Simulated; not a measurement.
Geometry relaxation, with input and output: Co (part 1 of 3)

System: Co (6 atoms in the cell).
Method: DFT LDA, scalar-relativistic, plane waves, PAW, PAW set soft_1, spin-polarised.

The structure derives from a Materials Project entry. Figures and captions count atoms from 1; the log counts them from 0 in places.

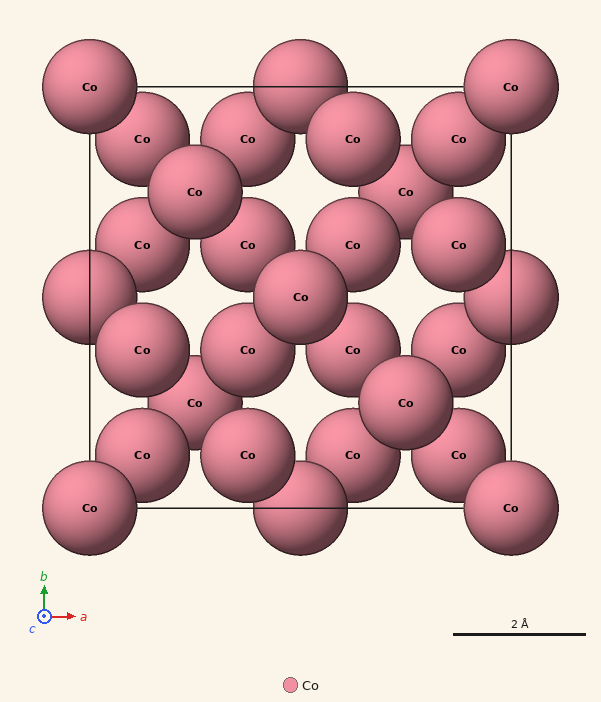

*The structure as given in the input (spheres-only view of the cell 4 times as large as that of the calculation, set on its symmetry axes, along the c axis).*

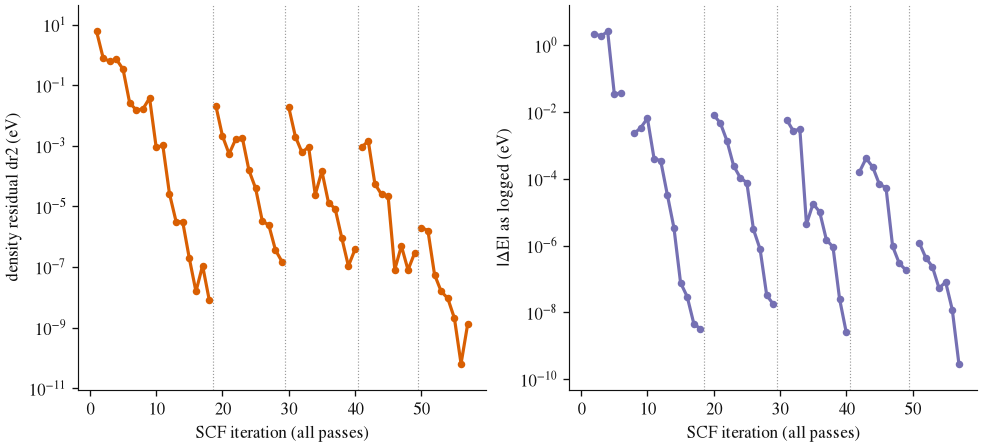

*Convergence of the self-consistent field: density residual dr2 and size of the energy change against the SCF iteration. The dotted lines part the SCF passes of the relaxation: geometry steps, rejected trials and re-solves on a re-selected basis.*

The 5 passes take 8 to 18 iterations each, 57 in all.

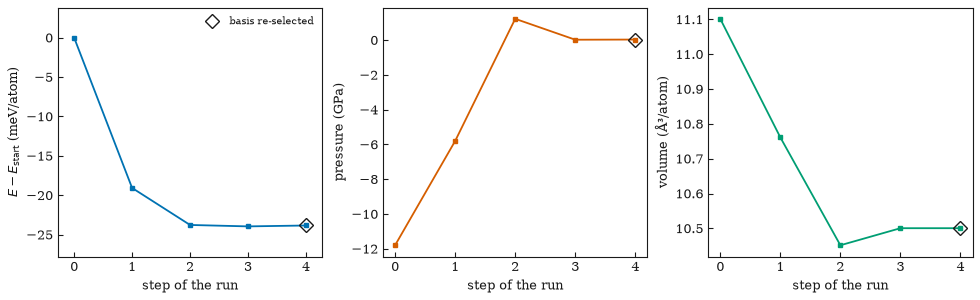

*Progress of the relaxation, step by step (the first geometry is step 0 here and step 1 in the log).*

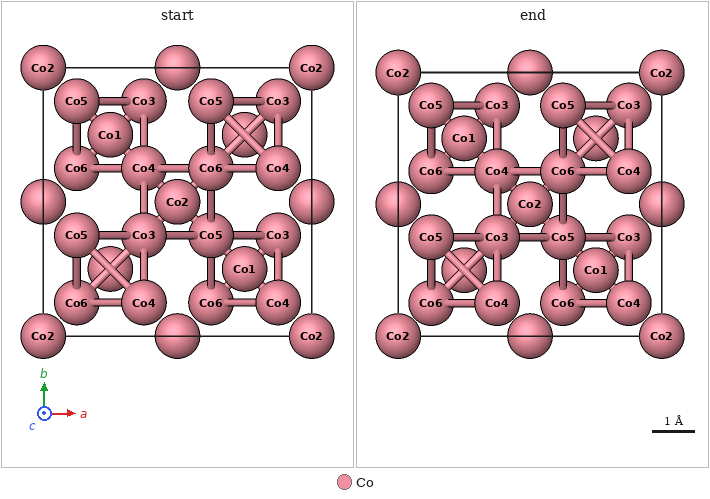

*Before (left) and after (right) the relaxation, at one scale (ball-and-stick view of the cell 4 times as large as that of the calculation, set on its symmetry axes, along the c axis).*

The atoms keep their places relative to the cell (all moves are under 0.005 Å). The drawn cell changes as follows: a = b = c 6.435 → 6.316 Å (−1.8 %); the volume changes by −5.4 %. Distances before and after: Co3–Co4 2.275 → 2.233 Å. The space group stays Fd-3m (No. 227). The energy falls by 23.9 meV per atom in 3 geometry steps. All forces vanish by symmetry, so only the cell relaxes. Pressure: −11.80 GPa at the start and 0.03 GPa at the end. A last SCF at the same geometry on a re-selected plane-wave basis shifts the energy by +0.1 meV per atom. (Atoms are counted from 1 in the order of the input.)

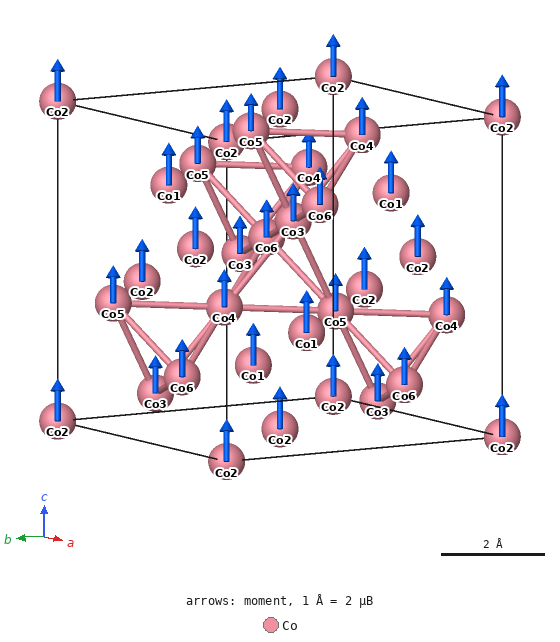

*Magnetic moments of the sites as blue arrows (ball-and-stick view of the cell 4 times as large as that of the calculation, set on its symmetry axes, seen at an oblique angle; atoms are numbered from 1 in the order of the input); small moments hardly show. The run is collinear, so the axis drawn is arbitrary.*

Site moments: Co1, Co2 (1.68 μB); Co3, Co4, Co5, Co6 (1.50 μB). They are counted near the atoms and needn't add up to the moment of the cell.

These pictures come from the run below.

Input file:
```yaml
crystal:
  lattice:
    - [0.0, 3.21737176, 3.21737176]
    - [3.21737176, 0.0, 3.21737176]
    - [3.21737176, 3.21737176, 0.0]
  atoms:
    - { symbol: Co, position: [0.25, 0.25, 0.25], spin: 1.87 }
    - { symbol: Co, position: [0.0, 0.0, 0.0], spin: 1.87 }
    - { symbol: Co, position: [0.625, 0.625, 0.125], spin: 1.75 }
    - { symbol: Co, position: [0.625, 0.125, 0.625], spin: 1.75 }
    - { symbol: Co, position: [0.125, 0.625, 0.625], spin: 1.75 }
    - { symbol: Co, position: [0.625, 0.625, 0.625], spin: 1.75 }
basis:
  ecutwfc: 520.0
kpoints:
  mp_grid: { grid: [6, 6, 6] }
hamiltonian:
  xc: lda
  pseudopotentials: { kind: paw, paw: { folder: soft_1 } }
scf:
  occupations: { method: gaussian, width: 0.1 }
output:
  forces: true
  stress: true
  eigenvalues: true
  populations: true
magnetization:
  spin_polarized: true
relax:
  adjacent_minimum: "off"
  f_tol: 0.05
  max_steps: 80
  cell: { stress_tol: 0.5 }
```

Run as:
```bash
dft run input.yaml --threads 4 --pin off --max-ram 8192MiB --backend cpu --events-out ev --progress --plain --runs-dir out
```

Log:
```
Warning: [file] the record states the generating functional pbe (its physics header spells it `PBE`), which answers neither for hamiltonian.xc's functional nor for the lda family's — results may be inconsistent (PPs are generated against a specific XC)
Engine: dft, aarch64-unknown-linux-gnu
Pseudopotentials: kind: paw
Pseudopotential: Co, paw, valence charge 17, recommended cutoff 420 eV (normal), [file]
Functional definition: SPW92
  exchange = slater_x
  correlation = pw_c
Crystal: 6 atoms, lattice volume = 66.609 Å³
Basis set: ecut = 520 eV, 1807 PW (Γ)
Bands: 68, of which v1, the nominal top of the filled ones, is band 51 counted from 1 (50 counted from 0)
Symmetry: 48 space group operations
Space group: Fd-3m (ITA 227), of the structure as read, at distance tolerance 4.1e-5 Å
Magnetic group: BNS 227.128 (UNI 1630), of the structure as read, at distance tolerance 4.1e-5 Å
k-points: 16 of 216
Non-local potential: Co, projectors of the file, l = 0: 3, l = 1: 2, l = 2: 3, l = 3: 1
PAW form: soft (Blöchl's): semilocal exchange-correlation on the pseudo side does not see the compensation charge
PAW frozen core: Co, regenerated for the run's functional, and the local potential with it (the file was generated under x = pbe(κ = 0.804, μ = 0.2195149727645171), c = pbe(β = 0.06672455060314922))
PAW one-centre angular grid: Co, 590 points (default); XC on 64 Gauss nodes
Initial density: superposition of atomic densities (chi_scale 0.1, normalization cell)
Starting moments: Σ|m| = 10.74 μB on 6 of 6 sites
Initial wavefunctions: pseudopotential atomic-orbital guess
Functional: x = slater, c = lda
SCF iter   1: F=—  HF=-30372.713963 eV  |F-HF|=—  |Δ(HF+E_count)|=         —  Δρ=9.43e-2 (↑2.52e-2 ↓9.43e-2)  dr2=5.97e0  dr2_m=8.72e-1  M=10.747 μB ∫|m|=10.951 μB  β_m=0.30  ethr=3.10e-3  ⟨swp⟩=5.3  Hψ=7148  notcnv=0  defer=8
Mixer restart at iter 1: flushing history
preconditioner: auto → Kerker (q_TF=auto, 2.929 Å⁻¹)  [metal: Δε(μ)=0.024 eV  Ē_g=8.252 eV  σ=0.100 eV  W_gap=0.14  n_scr=26 (ndim 8)  ℏωp=33.4 eV  f_vac=0.000  D(μ)=8.91/eV (n_scr^D=136)]
spin=Collinear: Kerker preconditioning applied to the charge; magnetization (m = ρ↑ − ρ↓) channel mixes plain (no charge-response kernel on spin).
SCF iter   2: F=—  HF=-30370.461417 eV  |F-HF|=—  |Δ(HF+E_count)|=    2.25e0  Δρ=3.97e-2 (↑3.42e-2 ↓3.97e-2)  dr2=7.82e-1  dr2_m=6.93e-1  M=10.852 μB ∫|m|=11.135 μB  β_m=0.36  ethr=3.10e-3  ⟨swp⟩=2.8  Hψ=3777  notcnv=0  defer=212
SCF iter   3: F=—  HF=-30372.329848 eV  |F-HF|=—  |Δ(HF+E_count)|=    1.87e0  Δρ=3.46e-2 (↑3.46e-2 ↓1.65e-2)  dr2=6.07e-1  dr2_m=2.95e-1  M=10.763 μB ∫|m|=11.149 μB  β_m=0.68  ethr=7.67e-4  ⟨swp⟩=2.1  Hψ=2521  notcnv=0  defer=212
SCF iter   4: F=—  HF=-30374.947005 eV  |F-HF|=—  |Δ(HF+E_count)|=    2.62e0  Δρ=2.12e-2 (↑1.58e-2 ↓2.12e-2)  dr2=7.12e-1  dr2_m=9.07e-3  M=10.291 μB ∫|m|=10.900 μB  β_m=0.83  ethr=5.95e-4  ⟨swp⟩=3.0  Hψ=3675  notcnv=0  defer=212
SCF iter   5: F=—  HF=-30374.982140 eV  |F-HF|=—  |Δ(HF+E_count)|=   3.51e-2  Δρ=1.82e-2 (↑1.18e-2 ↓1.82e-2)  dr2=3.35e-1  dr2_m=1.13e-2  M=9.988 μB ∫|m|=10.630 μB  β_m=0.64  ethr=5.95e-4  ⟨swp⟩=2.4  Hψ=3414  notcnv=0  defer=226
SCF iter   6: F=—  HF=-30374.945180 eV  |F-HF|=—  |Δ(HF+E_count)|=   3.70e-2  Δρ=4.45e-3 (↑2.63e-3 ↓4.45e-3)  dr2=2.59e-2  dr2_m=4.01e-3  M=9.962 μB ∫|m|=10.594 μB  β_m=0.82  ethr=3.28e-4  ⟨swp⟩=2.6  Hψ=3337  notcnv=0  defer=237
SCF iter   7: F=—  HF=-30374.990642 eV  |F-HF|=—  |Δ(HF+E_count)|=         —  Δρ=8.95e-3 (↑6.16e-3 ↓8.95e-3)  dr2=1.52e-2  dr2_m=3.20e-2  M=9.553 μB ∫|m|=10.215 μB  β_m=0.82  ethr=2.54e-5  ⟨swp⟩=2.0  Hψ=3147  notcnv=0  defer=237
Mixer restart at iter 7: flushing history
SCF iter   8: F=—  HF=-30374.992931 eV  |F-HF|=—  |Δ(HF+E_count)|=   2.29e-3  Δρ=4.32e-3 (↑3.65e-3 ↓4.32e-3)  dr2=1.64e-2  dr2_m=2.90e-3  M=9.529 μB ∫|m|=10.189 μB  β_m=0.84  ethr=1.49e-5  ⟨swp⟩=2.1  Hψ=3859  notcnv=0  defer=237
SCF iter   9: F=—  HF=-30374.996340 eV  |F-HF|=—  |Δ(HF+E_count)|=   3.41e-3  Δρ=5.60e-3 (↑4.24e-3 ↓5.60e-3)  dr2=3.78e-2  dr2_m=2.46e-3  M=9.474 μB ∫|m|=10.133 μB  β_m=0.67  ethr=1.49e-5  ⟨swp⟩=2.0  Hψ=4087  notcnv=0  defer=237
SCF iter  10: F=—  HF=-30374.989821 eV  |F-HF|=—  |Δ(HF+E_count)|=   6.52e-3  Δρ=1.38e-3 (↑1.99e-4 ↓1.38e-3)  dr2=8.86e-4  dr2_m=3.11e-4  M=9.485 μB ∫|m|=10.142 μB  β_m=0.83  ethr=1.49e-5  ⟨swp⟩=2.0  Hψ=3737  notcnv=0  defer=237
SCF iter  11: F=—  HF=-30374.990227 eV  |F-HF|=—  |Δ(HF+E_count)|=   4.06e-4  Δρ=8.60e-4 (↑8.60e-4 ↓8.50e-4)  dr2=1.03e-3  dr2_m=5.31e-5  M=9.480 μB ∫|m|=10.137 μB  β_m=0.70  ethr=8.69e-7  ⟨swp⟩=2.0  Hψ=3225  notcnv=0  defer=237
SCF iter  12: F=—  HF=-30374.989876 eV  |F-HF|=—  |Δ(HF+E_count)|=   3.51e-4  Δρ=2.18e-4 (↑1.77e-4 ↓2.18e-4)  dr2=2.65e-5  dr2_m=1.62e-5  M=9.481 μB ∫|m|=10.137 μB  β_m=0.69  ethr=8.69e-7  ⟨swp⟩=2.0  Hψ=3207  notcnv=0  defer=237
SCF iter  13: F=—  HF=-30374.989909 eV  |F-HF|=—  |Δ(HF+E_count)|=   3.38e-5  Δρ=8.18e-5 (↑3.05e-5 ↓8.18e-5)  dr2=3.18e-6  dr2_m=7.04e-7  M=9.480 μB ∫|m|=10.137 μB  β_m=0.85  ethr=2.60e-8  ⟨swp⟩=2.0  Hψ=3139  notcnv=0  defer=237
SCF iter  14: F=—  HF=-30374.989913 eV  |F-HF|=—  |Δ(HF+E_count)|=   3.42e-6  Δρ=6.27e-5 (↑1.46e-5 ↓6.27e-5)  dr2=3.11e-6  dr2_m=3.92e-7  M=9.480 μB ∫|m|=10.137 μB  β_m=0.92  ethr=3.12e-9  ⟨swp⟩=2.1  Hψ=3047  notcnv=0  defer=237
SCF iter  15: F=—  HF=-30374.989913 eV  |F-HF|=—  |Δ(HF+E_count)|=   7.78e-8  Δρ=1.13e-5 (↑1.09e-5 ↓1.13e-5)  dr2=1.93e-7  dr2_m=9.94e-10  M=9.481 μB ∫|m|=10.137 μB  β_m=0.96  ethr=3.05e-9  ⟨swp⟩=1.6  Hψ=2346  notcnv=0  defer=237
SCF iter  16: F=—  HF=-30374.989913 eV  |F-HF|=—  |Δ(HF+E_count)|=   2.97e-8  Δρ=4.76e-6 (↑9.34e-7 ↓4.76e-6)  dr2=1.57e-8  dr2_m=3.07e-9  M=9.481 μB ∫|m|=10.137 μB  β_m=0.98  ethr=1.89e-10  ⟨swp⟩=2.0  Hψ=3111  notcnv=0  defer=237
SCF iter  17: F=—  HF=-30374.989913 eV  |F-HF|=—  |Δ(HF+E_count)|=   4.63e-9  Δρ=1.08e-5 (↑2.55e-6 ↓1.08e-5)  dr2=1.12e-7  dr2_m=1.13e-8  M=9.481 μB ∫|m|=10.137 μB  β_m=0.99  ethr=1.53e-11  ⟨swp⟩=1.3  Hψ=2188  notcnv=0  defer=237
SCF iter  18: F=-30374.989913 eV  HF=-30374.989913 eV  |F-HF|=7.52e-9  |Δ(HF+E_count)|=   3.20e-9  Δρ=2.95e-6 (↑6.14e-7 ↓2.95e-6)  dr2=8.32e-9  dr2_m=8.85e-10  M=9.481 μB ∫|m|=10.137 μB  ethr=1.53e-11  ⟨swp⟩=7.1  Hψ=8872  notcnv=0
SCF 1 converged in 18 iterations: F = -30374.989913 eV  dr2 = 8.32e-9
  greatest PAW one-centre occupation: 1.003 electrons in one spin orbital (limit 2), on the Co atom at site 3 (counted from 0), in its partial waves of l = 1
relax step   1: F+E_penalty+E_count = -30374.98991290 eV  Δ(F+E_penalty+E_count) = +0.000e0 eV  max|allowed force component| = 2.409e-18 eV/Å  Δτ_max = 0.0000 Å  P = -11.796 GPa  Ω = 66.609 Å³  (18 SCF iters, dr2 threshold 1.00e-7 eV, accepted)
Crystal: 6 atoms, lattice volume = 64.568 Å³
Initial density: handed on by an earlier stage of this run
Starting moments: Σ|m| = 10.74 μB on 6 of 6 sites; this step starts from the density that it was given
Initial wavefunctions: those handed on with the density
iter 1 solved again at ethr=2.05e-5 eV; its pass at ethr=3.10e-3 eV (dr2=2.09e-2 eV) is discarded
SCF iter   1: F=—  HF=-30375.106651 eV  |F-HF|=—  |Δ(HF+E_count)|=         —  Δρ=9.95e-3 (↑9.95e-3 ↓4.25e-3)  dr2=2.11e-2  dr2_m=2.70e-2  M=9.240 μB ∫|m|=9.853 μB  β_m=0.30  ethr=2.05e-5  ⟨swp⟩=2.0  Hψ=9531  notcnv=0
preconditioner: auto → Kerker (q_TF=auto, 2.944 Å⁻¹)  [metal: Δε(μ)=0.016 eV  Ē_g=8.822 eV  σ=0.100 eV  W_gap=0.09  n_scr=26 (ndim 8)  ℏωp=34.0 eV  f_vac=0.000  D(μ)=9.18/eV (n_scr^D=136)]
spin=Collinear: Kerker preconditioning applied to the charge; magnetization (m = ρ↑ − ρ↓) channel mixes plain (no charge-response kernel on spin).
SCF iter   2: F=—  HF=-30375.098495 eV  |F-HF|=—  |Δ(HF+E_count)|=   8.16e-3  Δρ=5.22e-3 (↑5.22e-3 ↓4.41e-3)  dr2=2.11e-3  dr2_m=1.32e-2  M=9.240 μB ∫|m|=9.856 μB  β_m=0.50  ethr=2.05e-5  ⟨swp⟩=2.1  Hψ=3096  notcnv=0
SCF iter   3: F=—  HF=-30375.103224 eV  |F-HF|=—  |Δ(HF+E_count)|=   4.73e-3  Δρ=2.43e-3 (↑2.43e-3 ↓1.99e-3)  dr2=5.43e-4  dr2_m=2.79e-3  M=9.221 μB ∫|m|=9.836 μB  β_m=0.59  ethr=2.07e-6  ⟨swp⟩=2.0  Hψ=3470  notcnv=0
SCF iter   4: F=—  HF=-30375.104606 eV  |F-HF|=—  |Δ(HF+E_count)|=   1.38e-3  Δρ=1.06e-3 (↑8.10e-4 ↓1.06e-3)  dr2=1.66e-3  dr2_m=7.22e-5  M=9.214 μB ∫|m|=9.829 μB  β_m=0.79  ethr=5.32e-7  ⟨swp⟩=2.0  Hψ=3653  notcnv=0
SCF iter   5: F=—  HF=-30375.104357 eV  |F-HF|=—  |Δ(HF+E_count)|=   2.49e-4  Δρ=1.44e-3 (↑7.08e-4 ↓1.44e-3)  dr2=1.83e-3  dr2_m=9.24e-5  M=9.207 μB ∫|m|=9.820 μB  β_m=0.54  ethr=5.32e-7  ⟨swp⟩=2.5  Hψ=3886  notcnv=0
SCF iter   6: F=—  HF=-30375.104247 eV  |F-HF|=—  |Δ(HF+E_count)|=   1.09e-4  Δρ=5.48e-4 (↑1.94e-4 ↓5.48e-4)  dr2=1.55e-4  dr2_m=3.81e-5  M=9.208 μB ∫|m|=9.822 μB  β_m=0.77  ethr=5.32e-7  ⟨swp⟩=2.0  Hψ=3248  notcnv=0
SCF iter   7: F=—  HF=-30375.104324 eV  |F-HF|=—  |Δ(HF+E_count)|=   7.66e-5  Δρ=2.34e-4 (↑6.14e-5 ↓2.34e-4)  dr2=3.98e-5  dr2_m=4.96e-6  M=9.210 μB ∫|m|=9.824 μB  β_m=0.89  ethr=1.52e-7  ⟨swp⟩=2.0  Hψ=2941  notcnv=0
SCF iter   8: F=—  HF=-30375.104321 eV  |F-HF|=—  |Δ(HF+E_count)|=   3.07e-6  Δρ=8.02e-5 (↑1.11e-5 ↓8.02e-5)  dr2=3.39e-6  dr2_m=8.63e-7  M=9.211 μB ∫|m|=9.824 μB  β_m=0.94  ethr=3.90e-8  ⟨swp⟩=2.0  Hψ=2686  notcnv=0
SCF iter   9: F=—  HF=-30375.104322 eV  |F-HF|=—  |Δ(HF+E_count)|=   7.84e-7  Δρ=5.53e-5 (↑1.29e-5 ↓5.53e-5)  dr2=2.38e-6  dr2_m=2.86e-7  M=9.211 μB ∫|m|=9.824 μB  β_m=0.97  ethr=3.32e-9  ⟨swp⟩=1.1  Hψ=2181  notcnv=0
SCF iter  10: F=—  HF=-30375.104322 eV  |F-HF|=—  |Δ(HF+E_count)|=   3.27e-8  Δρ=1.91e-5 (↑5.89e-6 ↓1.91e-5)  dr2=3.63e-7  dr2_m=3.08e-8  M=9.211 μB ∫|m|=9.824 μB  β_m=0.94  ethr=2.33e-9  ⟨swp⟩=1.4  Hψ=2237  notcnv=0
SCF iter  11: F=-30375.104322 eV  HF=-30375.104322 eV  |F-HF|=1.35e-7  |Δ(HF+E_count)|=   1.75e-8  Δρ=1.33e-5 (↑2.02e-6 ↓1.33e-5)  dr2=1.49e-7  dr2_m=1.94e-8  M=9.211 μB ∫|m|=9.824 μB  ethr=3.56e-10  ⟨swp⟩=2.7  Hψ=6254  notcnv=0
SCF 2 converged in 11 iterations: F = -30375.104322 eV  dr2 = 1.49e-7
  greatest PAW one-centre occupation: 1.003 electrons in one spin orbital (limit 2), on the Co atom at site 2 (counted from 0), in its partial waves of l = 1
relax step   2: F+E_penalty+E_count = -30375.10432157 eV  Δ(F+E_penalty+E_count) = -1.144e-1 eV  max|allowed force component| = 4.987e-18 eV/Å  Δτ_max = 0.0000 Å  P = -5.800 GPa  Ω = 64.568 Å³  energy of the carried Pulay correction = +3.351e-4 eV  (11 SCF iters, dr2 threshold 6.00e-7 eV, accepted)
Crystal: 6 atoms, lattice volume = 62.709 Å³
Basis set: ecut = 520 eV, 1687 PW (Γ)
iter 1 solved again at ethr=1.82e-5 eV; its pass at ethr=3.10e-3 eV (dr2=1.86e-2 eV) is discarded
```

The LDA cell relaxation behind this (6 atoms in its input) needed 49 s of wall time on 4 threads of Arm Neoverse N1, with a peak memory of 0.54 GiB. The host was shared with other jobs. The program was a development build.
